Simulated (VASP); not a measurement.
# Electronic density of states of Cr₂B

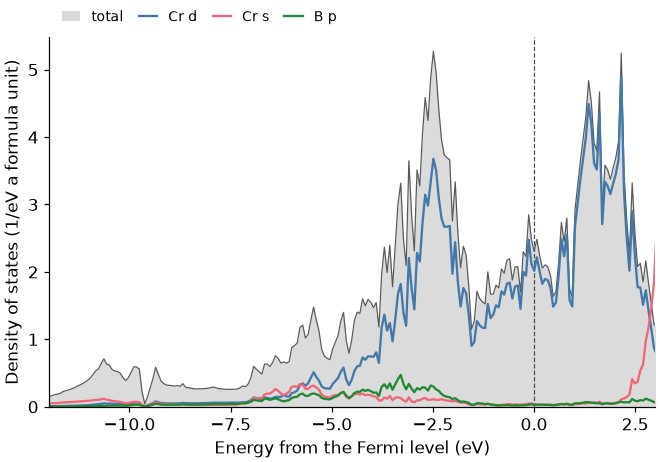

Cr₂B in the orthorhombic space group Fddd; a = 4.185 Å, b = 7.290 Å and c = 14.498 Å. Calculated in VASP with the r²SCAN functional (9 × 9 × 9 k-points). The cell was relaxed with r²SCAN. Zero is the Fermi level.

The density of states at the Fermi level is 2.2 per eV and formula unit; within 0.3 eV of it the states are mostly Cr d (about 90 %). Free of electron–phonon enhancement, the electronic heat capacity that goes with it has γ = 5.2 mJ/(mol K²). The run allowed for magnetic moments and ended with none. Shares are parts of the total, and like the curves by orbital they count only what lies inside spheres round the atoms.

Run time: 12 min on 8 MPI ranks of Intel Xeon 6975P-C (Granite Rapids), shared host (VASP, SCF and DOS, r2SCAN, spin-polarised, Cr2B, 12 atoms, k-mesh 9×9×9, cutoff 420 eV).
